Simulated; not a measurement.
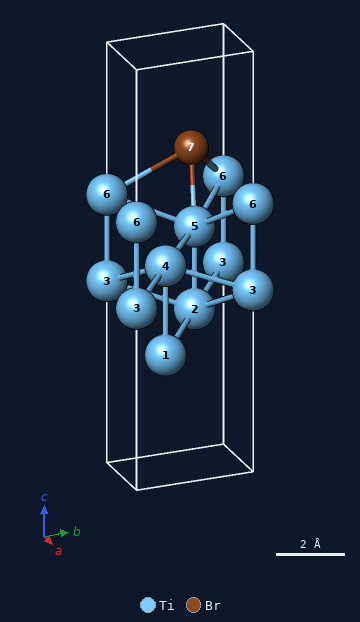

**Figure 1.** The input geometry (ball-and-stick view of the cell of the calculation, with the vacuum cut short, seen slightly off an axis; atoms are numbered from 1 in the order of the input). An atom can appear more than once, as a periodic image.

## Ti6Br: geometry relaxation (part 1 of 2)

- system: Ti6Br (slab, 7 atoms in the cell)
- method: DFT PBE, scalar-relativistic, plane waves, PAW, PAW set soft_1, no spin polarisation

The structure derives from an entry of the Crystallography Open Database. The input holds or restrains some coordinates. Forces given for the steps count only the free coordinates. Figures and captions count atoms from 1; the log counts them from 0 in places.

The input
```yaml
crystal:
  lattice:
    - [4.6037402166, 0.0, 0.0]
    - [-2.3018701083, 3.98695598, 0.0]
    - [0.0, 0.0, 19.9968207969]
  atoms:
    - { symbol: Ti, position: [0.6666666667, 0.3333333333, 0.2000317971] }
    - { symbol: Ti, position: [0.3333333333, 0.6666666667, 0.247025994] }
    - { symbol: Ti, position: [0.0, 0.0, 0.2940201911] }
    - { symbol: Ti, position: [0.6666666667, 0.3333333333, 0.3353091166] }
    - { symbol: Ti, position: [0.3333333333, 0.6666666667, 0.3717707096] }
    - { symbol: Ti, position: [0.0, 0.0, 0.4249085834] }
    - { symbol: Br, position: [0.2222222222, 0.6666666667, 0.4868862614] }
basis:
  ecutwfc: 420
kpoints:
  mp_grid: { grid: [6, 6, 1] }
hamiltonian:
  xc: pbe
  pseudopotentials: { kind: paw, paw: { folder: soft_1 } }
scf:
  occupations: { method: gaussian, width: 0.1 }
output:
  forces: true
  eigenvalues: true
  write_density: true
  write_potential: true
  elf: true
  volumetric_format: npy
relax:
  adjacent_minimum: "off"
  f_tol: 0.025
  max_steps: 16
  constraints: [{ sites: [0, 1, 2, 3, 4, 5] }, { sites: [6], fix: xy }]
efield:
  axis: 3
  dipole_correction: true
  ramp_width: 0.04
```

Machine: 1 thread of Intel Xeon (Sapphire Rapids), 32 GiB of memory available, shared host.

Command:
```bash
dft run input.yaml --threads 1 --pin off --max-ram 3072MiB --backend cpu --events-out ev --progress --plain --runs-dir out
```

The program's output
```
Engine: dft, x86_64-unknown-linux-gnu
Pseudopotentials: kind: paw
Pseudopotential: Ti, paw, valence charge 12, recommended cutoff 420 eV (normal), [file]
Pseudopotential: Br, paw, valence charge 7, recommended cutoff 420 eV (normal), [file]
Functional definition: PBE
  parameter kappa = 0.804
  parameter beta = 0.06672455060314922
  exchange = pbe_x(kappa = kappa, mu = beta*pi^2/3)
  correlation = pbe_c(beta = beta)
Crystal: 7 atoms, lattice volume = 367.040 Å³
Basis set: ecut = 420 eV, 7225 PW (Γ), exchange–correlation on 64×64×270 points (8 copies of the dense FFT grid, shifted against one another)
Bands: 48, of which v1, the nominal top of the filled ones, is band 40 counted from 1 (39 counted from 0)
Symmetry: 1 space group operations
Space group: P1 (ITA 1), of the structure as read, at distance tolerance 7.2e-5 Å
k-points: 20 of 36 (time reversal used)
Non-local potential: Ti, projectors of the file, l = 0: 3, l = 1: 2, l = 2: 3, l = 3: 1
Non-local potential: Br, projectors of the file, l = 0: 2, l = 1: 2, l = 2: 2
PAW form: soft (Blöchl's): semilocal exchange-correlation on the pseudo side does not see the compensation charge
PAW one-centre angular grid: Ti, 590 points (default); XC on 64 Gauss nodes
PAW one-centre angular grid: Br, 110 points (default); XC on 64 Gauss nodes
Initial density: superposition of atomic densities (neutral atoms: chi_scale 0, normalization atom)
Initial wavefunctions: pseudopotential atomic-orbital guess
Functional: x = pbe(κ = 0.804, μ = 0.2195149727645171), c = pbe(β = 0.06672455060314922)
SCF iter   1: F=—  HF=-17788.576899 eV  |F-HF|=—  |Δ(HF+E_count)|=         —  Δρ=6.61e-2  dr2=1.07e2  ethr=3.10e-3  p=-0.000 e·Å  D=-1.20e-6 V/Å  ΔV_dip=0.00 eV  dr2_dipole=2.68e-2  V_vac-E_F(+/−)=8.04/8.04 eV  ⟨swp⟩=9.3  Hψ=4632  notcnv=0
efield: sawtooth ramp at fractional position 0.8235 (placed from the atoms, in the widest stretch of the axis that holds none; the zero of the levels goes with the place), width 0.0400; the density the first Hamiltonian is built on has a dipole p = -0.000 e·Å; the dipole correction subtracts the counter field D = -1.20e-6 V/Å, which shifts the + side's vacuum level by +0.00 eV against the − side's; the planar-averaged density in the ramp window peaks in size at 2.0e-6 e/Å³
preconditioner: auto → LDOS  [metal: Δε(μ)=0.034 eV  Ē_g=3.919 eV  σ=0.100 eV  W_gap=0.19  n_scr=66 (ndim 8)  ℏωp=10.8 eV  f_vac=0.549  D(μ)=8.28/eV (n_scr^D=66)  β→1.0]
SCF iter   2: F=—  HF=-17796.468826 eV  |F-HF|=—  |Δ(HF+E_count)|=    7.89e0  Δρ=1.55e-1  dr2=4.94e2  ethr=3.10e-3  p=-0.311 e·Å  D=-1.53e-1 V/Å  ΔV_dip=3.06 eV  dr2_dipole=7.88e1  V_vac-E_F(+/−)=2.30/-0.76 eV  ⟨swp⟩=14.2  Hψ=7656  notcnv=0  defer=30  recentre
SCF iter   3: F=—  HF=-17780.637026 eV  |F-HF|=—  |Δ(HF+E_count)|=    1.58e1  Δρ=4.19e-2  dr2=3.07e1  ethr=3.10e-3  p=-0.059 e·Å  D=-2.89e-2 V/Å  ΔV_dip=0.58 eV  dr2_dipole=1.35e-2  V_vac-E_F(+/−)=6.15/5.60 eV  ⟨swp⟩=8.8  Hψ=4674  notcnv=0  defer=39
SCF iter   4: F=—  HF=-17778.654518 eV  |F-HF|=—  |Δ(HF+E_count)|=    1.98e0  Δρ=1.01e-2  dr2=1.85e0  ethr=3.10e-3  p=0.222 e·Å  D=1.09e-1 V/Å  ΔV_dip=-2.19 eV  dr2_dipole=1.98e-1  V_vac-E_F(+/−)=4.22/6.41 eV  ⟨swp⟩=5.0  Hψ=1793  notcnv=0  defer=37
SCF iter   5: F=—  HF=-17778.468747 eV  |F-HF|=—  |Δ(HF+E_count)|=   1.86e-1  Δρ=5.05e-3  dr2=3.03e-1  ethr=2.34e-3  p=0.133 e·Å  D=6.54e-2 V/Å  ΔV_dip=-1.31 eV  dr2_dipole=1.00e-3  V_vac-E_F(+/−)=3.78/5.08 eV  ⟨swp⟩=8.2  Hψ=1912  notcnv=0  defer=26
SCF iter   6: F=—  HF=-17778.447191 eV  |F-HF|=—  |Δ(HF+E_count)|=   2.16e-2  Δρ=4.21e-3  dr2=1.90e-1  ethr=3.83e-4  p=-0.059 e·Å  D=-2.90e-2 V/Å  ΔV_dip=0.58 eV  dr2_dipole=2.36e-3  V_vac-E_F(+/−)=3.34/2.76 eV  ⟨swp⟩=3.5  Hψ=1561  notcnv=0  defer=22
SCF iter   7: F=—  HF=-17778.435013 eV  |F-HF|=—  |Δ(HF+E_count)|=   1.22e-2  Δρ=1.03e-3  dr2=1.02e-2  ethr=2.40e-4  p=-0.039 e·Å  D=-1.93e-2 V/Å  ΔV_dip=0.39 eV  dr2_dipole=7.85e-4  V_vac-E_F(+/−)=3.41/3.02 eV  ⟨swp⟩=3.2  Hψ=1280  notcnv=0  defer=20
SCF iter   8: F=—  HF=-17778.434767 eV  |F-HF|=—  |Δ(HF+E_count)|=   2.46e-4  Δρ=9.12e-4  dr2=1.09e-2  ethr=1.29e-5  p=-0.010 e·Å  D=-4.74e-3 V/Å  ΔV_dip=0.09 eV  dr2_dipole=1.85e-3  V_vac-E_F(+/−)=3.42/3.33 eV  ⟨swp⟩=2.5  Hψ=1346  notcnv=0  defer=18
SCF iter   9: F=—  HF=-17778.434712 eV  |F-HF|=—  |Δ(HF+E_count)|=   5.42e-5  Δρ=4.92e-4  dr2=5.04e-3  ethr=1.29e-5  p=0.003 e·Å  D=1.61e-3 V/Å  ΔV_dip=-0.03 eV  dr2_dipole=1.41e-3  V_vac-E_F(+/−)=3.42/3.45 eV  ⟨swp⟩=1.1  Hψ=946  notcnv=0  defer=18
SCF iter  10: F=—  HF=-17778.434623 eV  |F-HF|=—  |Δ(HF+E_count)|=   8.88e-5  Δρ=1.22e-4  dr2=1.30e-4  ethr=6.38e-6  p=-0.006 e·Å  D=-3.13e-3 V/Å  ΔV_dip=0.06 eV  dr2_dipole=1.56e-5  V_vac-E_F(+/−)=3.41/3.34 eV  ⟨swp⟩=2.0  Hψ=1119  notcnv=0  defer=18
SCF iter  11: F=-17778.434636 eV  HF=-17778.434645 eV  |F-HF|=9.54e-6  |Δ(HF+E_count)|=   2.19e-5  Δρ=4.19e-5  dr2=1.33e-5  ethr=1.98e-8  p=-0.006 e·Å  D=-3.16e-3 V/Å  ΔV_dip=0.06 eV  dr2_dipole=4.30e-6  V_vac-E_F(+/−)=3.41/3.35 eV  ⟨swp⟩=35.1  Hψ=12281  notcnv=0
SCF 1 converged in 11 iterations: F = -17778.434636 eV  dr2 = 1.33e-5
  Residual-converged pass: ⟨swp⟩=1.0  Hψ=1040  notcnv=0  max |occ|·‖R‖ = 7.0e-9 eV (tolerance 1.0e-8 eV)  dr2=1.33e-5  dr2_onsite=6.36e-7  max |Δocc| = 2.3e-10
  greatest PAW one-centre occupation: 0.999 electrons in one spin orbital (limit 2), on the Ti atom at site 3 (counted from 0), in its partial waves of l = 0
relax step   1: F+E_penalty+E_count = -17778.43463581 eV  Δ(F+E_penalty+E_count) = +0.000e0 eV  max|allowed force component| = 2.430e0 eV/Å  Δτ_max = 0.0000 Å  (11 SCF iters, dr2 threshold 1.56e-5 eV, accepted)
Initial density: handed on by an earlier stage of this run
Initial wavefunctions: those handed on with the density
iter 1 solved again at ethr=6.33e-4 eV; its pass at ethr=3.10e-3 eV (dr2=5.00e-1 eV) is discarded
SCF iter   1: F=—  HF=-17778.750218 eV  |F-HF|=—  |Δ(HF+E_count)|=         —  Δρ=5.79e-3  dr2=3.91e-1  ethr=6.33e-4  p=-0.006 e·Å  D=-3.16e-3 V/Å  ΔV_dip=0.06 eV  dr2_dipole=8.14e-3  V_vac-E_F(+/−)=3.40/3.34 eV  ⟨swp⟩=1.1  Hψ=2952  notcnv=0  defer=18
efield: sawtooth ramp at fractional position 0.8235 (handed on by an earlier solve), width 0.0400; the density the first Hamiltonian is built on has a dipole p = -0.006 e·Å; the dipole correction subtracts the counter field D = -3.16e-3 V/Å, which shifts the + side's vacuum level by +0.06 eV against the − side's; the planar-averaged density in the ramp window peaks in size at 5.3e-6 e/Å³
preconditioner: auto → LDOS  [metal: Δε(μ)=0.007 eV  Ē_g=2.783 eV  σ=0.100 eV  W_gap=0.04  n_scr=66 (ndim 8)  ℏωp=10.4 eV  f_vac=0.559  D(μ)=15.83/eV (n_scr^D=124)  β→1.0]
SCF iter   2: F=—  HF=-17778.718350 eV  |F-HF|=—  |Δ(HF+E_count)|=   3.19e-2  Δρ=2.57e-3  dr2=4.89e-2  ethr=4.95e-4  p=-0.041 e·Å  D=-2.03e-2 V/Å  ΔV_dip=0.41 eV  dr2_dipole=6.51e-3  V_vac-E_F(+/−)=3.77/3.37 eV  ⟨swp⟩=2.2  Hψ=1385  notcnv=0  defer=18
SCF iter   3: F=—  HF=-17778.715053 eV  |F-HF|=—  |Δ(HF+E_count)|=   3.30e-3  Δρ=1.43e-3  dr2=2.28e-2  ethr=6.18e-5  p=-0.038 e·Å  D=-1.89e-2 V/Å  ΔV_dip=0.38 eV  dr2_dipole=1.13e-3  V_vac-E_F(+/−)=3.73/3.35 eV  ⟨swp⟩=2.0  Hψ=1456  notcnv=0  defer=19
SCF iter   4: F=—  HF=-17778.713724 eV  |F-HF|=—  |Δ(HF+E_count)|=   1.33e-3  Δρ=7.17e-4  dr2=6.95e-3  ethr=2.88e-5  p=-0.043 e·Å  D=-2.13e-2 V/Å  ΔV_dip=0.43 eV  dr2_dipole=6.06e-4  V_vac-E_F(+/−)=3.78/3.35 eV  ⟨swp⟩=2.0  Hψ=966  notcnv=0  defer=19
SCF iter   5: F=—  HF=-17778.713460 eV  |F-HF|=—  |Δ(HF+E_count)|=   2.64e-4  Δρ=2.47e-4  dr2=8.63e-4  ethr=8.80e-6  p=-0.046 e·Å  D=-2.26e-2 V/Å  ΔV_dip=0.45 eV  dr2_dipole=1.01e-4  V_vac-E_F(+/−)=3.81/3.36 eV  ⟨swp⟩=2.0  Hψ=1113  notcnv=0  defer=19
SCF iter   6: F=-17778.713366 eV  HF=-17778.713441 eV  |F-HF|=7.45e-5  |Δ(HF+E_count)|=   1.90e-5  Δρ=8.03e-5  dr2=7.18e-5  ethr=1.27e-7  p=-0.047 e·Å  D=-2.31e-2 V/Å  ΔV_dip=0.46 eV  dr2_dipole=1.60e-5  V_vac-E_F(+/−)=3.82/3.36 eV  ⟨swp⟩=26.5  Hψ=10996  notcnv=0
SCF 2 converged in 6 iterations: F = -17778.713366 eV  dr2 = 7.18e-5
  Residual-converged pass: ⟨swp⟩=1.0  Hψ=1040  notcnv=0  max |occ|·‖R‖ = 7.0e-9 eV (tolerance 1.0e-8 eV)  dr2=7.18e-5  dr2_onsite=2.61e-6  max |Δocc| = 2.8e-10
relax step   2: F+E_penalty+E_count = -17778.71336632 eV  Δ(F+E_penalty+E_count) = -2.787e-1 eV  max|allowed force component| = 5.925e-1 eV/Å  Δτ_max = 0.1954 Å  (6 SCF iters, dr2 threshold 1.00e-4 eV, accepted)
SCF iter   1: F=—  HF=-17778.748347 eV  |F-HF|=—  |Δ(HF+E_count)|=         —  Δρ=2.48e-3  dr2=7.27e-2  ethr=1.23e-3  p=-0.047 e·Å  D=-2.31e-2 V/Å  ΔV_dip=0.46 eV  dr2_dipole=1.85e-4  V_vac-E_F(+/−)=3.82/3.35 eV  ⟨swp⟩=2.5  Hψ=1725  notcnv=0  defer=19
efield: sawtooth ramp at fractional position 0.8235 (handed on by an earlier solve), width 0.0400; the density the first Hamiltonian is built on has a dipole p = -0.047 e·Å; the dipole correction subtracts the counter field D = -2.31e-2 V/Å, which shifts the + side's vacuum level by +0.46 eV against the − side's; the planar-averaged density in the ramp window peaks in size at 3.7e-6 e/Å³
preconditioner: auto → LDOS  [metal: Δε(μ)=0.007 eV  Ē_g=2.695 eV  σ=0.100 eV  W_gap=0.04  n_scr=66 (ndim 8)  ℏωp=10.4 eV  f_vac=0.555  D(μ)=16.33/eV (n_scr^D=138)  β→1.0]
SCF iter   2: F=—  HF=-17778.741067 eV  |F-HF|=—  |Δ(HF+E_count)|=   7.28e-3  Δρ=1.11e-3  dr2=1.18e-2  ethr=9.21e-5  p=-0.067 e·Å  D=-3.29e-2 V/Å  ΔV_dip=0.66 eV  dr2_dipole=2.28e-3  V_vac-E_F(+/−)=4.03/3.37 eV  ⟨swp⟩=2.0  Hψ=1368  notcnv=0  defer=19
SCF iter   3: F=—  HF=-17778.740450 eV  |F-HF|=—  |Δ(HF+E_count)|=   6.17e-4  Δρ=6.15e-4  dr2=3.87e-3  ethr=1.49e-5  p=-0.065 e·Å  D=-3.21e-2 V/Å  ΔV_dip=0.64 eV  dr2_dipole=5.58e-5  V_vac-E_F(+/−)=4.00/3.36 eV  ⟨swp⟩=2.0  Hψ=1246  notcnv=0  defer=19
SCF iter   4: F=—  HF=-17778.740135 eV  |F-HF|=—  |Δ(HF+E_count)|=   3.15e-4  Δρ=3.16e-4  dr2=1.30e-3  ethr=4.90e-6  p=-0.068 e·Å  D=-3.35e-2 V/Å  ΔV_dip=0.67 eV  dr2_dipole=1.02e-4  V_vac-E_F(+/−)=4.03/3.36 eV  ⟨swp⟩=2.0  Hψ=1049  notcnv=0  defer=19
SCF iter   5: F=—  HF=-17778.740089 eV  |F-HF|=—  |Δ(HF+E_count)|=   4.60e-5  Δρ=1.51e-4  dr2=3.44e-4  ethr=1.65e-6  p=-0.069 e·Å  D=-3.41e-2 V/Å  ΔV_dip=0.68 eV  dr2_dipole=3.91e-5  V_vac-E_F(+/−)=4.04/3.36 eV  ⟨swp⟩=1.8  Hψ=1028  notcnv=0  defer=19
SCF iter   6: F=—  HF=-17778.740085 eV  |F-HF|=—  |Δ(HF+E_count)|=   3.49e-6  Δρ=5.64e-5  dr2=3.06e-5  ethr=4.36e-7  p=-0.070 e·Å  D=-3.44e-2 V/Å  ΔV_dip=0.69 eV  dr2_dipole=6.20e-6  V_vac-E_F(+/−)=4.05/3.36 eV  ⟨swp⟩=2.0  Hψ=1140  notcnv=0  defer=19
SCF iter   7: F=-17778.740085 eV  HF=-17778.740085 eV  |F-HF|=3.99e-8  |Δ(HF+E_count)|=   9.20e-8  Δρ=1.24e-5  dr2=1.17e-6  ethr=2.78e-8  p=-0.070 e·Å  D=-3.44e-2 V/Å  ΔV_dip=0.69 eV  dr2_dipole=7.98e-8  V_vac-E_F(+/−)=4.05/3.36 eV  ⟨swp⟩=24.9  Hψ=10060  notcnv=0
SCF 3 converged in 7 iterations: F = -17778.740085 eV  dr2 = 1.17e-6
relax step   3: F+E_penalty+E_count = -17778.74008530 eV  Δ(F+E_penalty+E_count) = -2.672e-2 eV  max|allowed force component| = 1.844e-2 eV/Å  Δτ_max = 0.0973 Å  (7 SCF iters, dr2 threshold 2.19e-5 eV, accepted)
iter 1 solved again at ethr=1.61e-9 eV; its pass at ethr=3.10e-3 eV (dr2=1.27e-6 eV) is discarded
SCF iter   1: F=—  HF=-17778.740105 eV  |F-HF|=—  |Δ(HF+E_count)|=         —  Δρ=1.28e-5  dr2=1.28e-6  ethr=1.61e-9  p=-0.070 e·Å  D=-3.44e-2 V/Å  ΔV_dip=0.69 eV  dr2_dipole=9.06e-8  V_vac-E_F(+/−)=4.05/3.36 eV  ⟨swp⟩=1.0  Hψ=2400  notcnv=0
efield: sawtooth ramp at fractional position 0.8235 (handed on by an earlier solve), width 0.0400; the density the first Hamiltonian is built on has a dipole p = -0.070 e·Å; the dipole correction subtracts the counter field D = -3.44e-2 V/Å, which shifts the + side's vacuum level by +0.69 eV against the − side's; the planar-averaged density in the ramp window peaks in size at 3.4e-6 e/Å³
preconditioner: auto → LDOS  [metal: Δε(μ)=0.004 eV  Ē_g=3.578 eV  σ=0.100 eV  W_gap=0.03  n_scr=66 (ndim 8)  ℏωp=10.8 eV  f_vac=0.555  D(μ)=16.30/eV (n_scr^D=138)  β→1.0]
SCF iter   2: F=—  HF=-17778.740086 eV  |F-HF|=—  |Δ(HF+E_count)|=   1.92e-5  Δρ=7.75e-6  dr2=2.87e-7  ethr=1.61e-9  p=-0.070 e·Å  D=-3.44e-2 V/Å  ΔV_dip=0.69 eV  dr2_dipole=1.10e-8  V_vac-E_F(+/−)=4.05/3.36 eV  ⟨swp⟩=2.0  Hψ=1383  notcnv=0
SCF iter   3: F=—  HF=-17778.740086 eV  |F-HF|=—  |Δ(HF+E_count)|=   4.09e-8  Δρ=4.99e-6  dr2=1.88e-7  ethr=1.27e-10  p=-0.070 e·Å  D=-3.44e-2 V/Å  ΔV_dip=0.69 eV  dr2_dipole=5.34e-9  V_vac-E_F(+/−)=4.05/3.36 eV  ⟨swp⟩=11.2  Hψ=6936  notcnv=0
SCF iter   4: F=-17778.740086 eV  HF=-17778.740086 eV  |F-HF|=7.69e-9  |Δ(HF+E_count)|=   3.83e-8  Δρ=7.87e-7  dr2=2.61e-9  ethr=1.27e-10  p=-0.070 e·Å  D=-3.44e-2 V/Å  ΔV_dip=0.69 eV  dr2_dipole=2.08e-14  V_vac-E_F(+/−)=4.05/3.36 eV  ⟨swp⟩=8.2  Hψ=6694  notcnv=0
SCF 4 converged in 4 iterations: F = -17778.740086 eV  dr2 = 2.61e-9
relax step   4: F+E_penalty+E_count = -17778.74008634 eV  Δ(F+E_penalty+E_count) = -1.041e-6 eV  max|allowed force component| = 1.845e-2 eV/Å  Δτ_max = 0.0000 Å  (4 SCF iters, accepted)
```

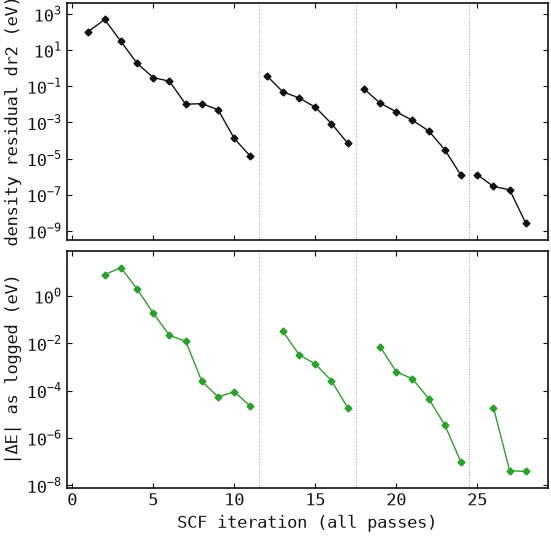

**Figure 2.** Convergence of the self-consistent field: density residual dr2 and size of the energy change against the SCF iteration. The dotted lines part the SCF passes of the relaxation: geometry steps, rejected trials and re-solves on a re-selected basis. The passes take 11, 6, 7 and 4 iterations.

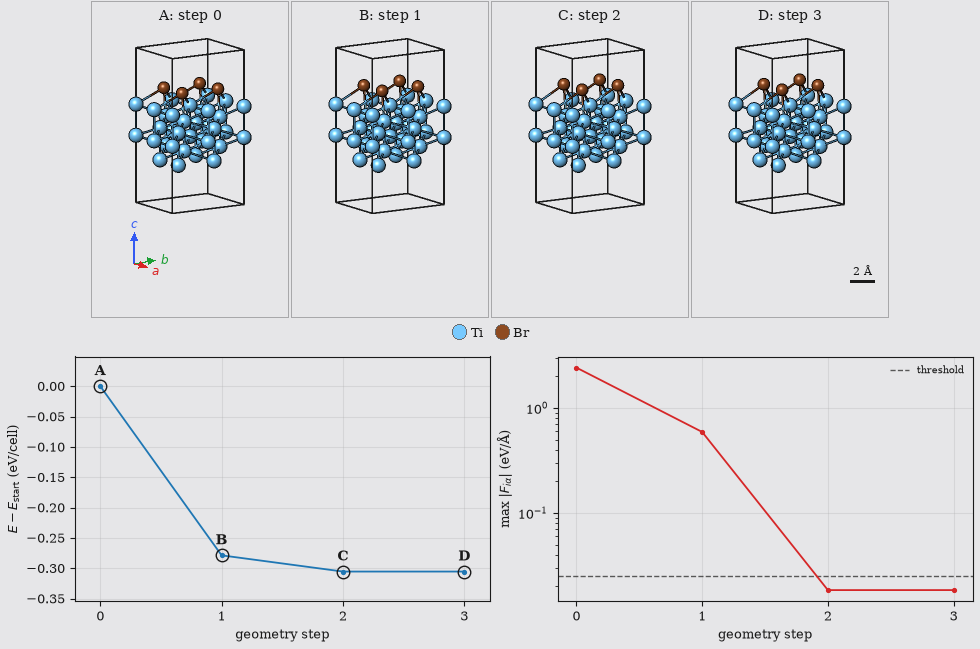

**Figure 3.** Frames of the restrained relaxation (ball-and-stick view of the 2 × 2 repeat of the cell, with the vacuum cut short, seen slightly off an axis) above the curves, on which the letters mark them (the first geometry is step 0 here and step 1 in the log).

The PBE relaxation behind this (7 atoms in its input) took 2.3 min on one thread of Intel Xeon Platinum 8488C (Sapphire Rapids). The machine was shared with other jobs. The program was a development build.
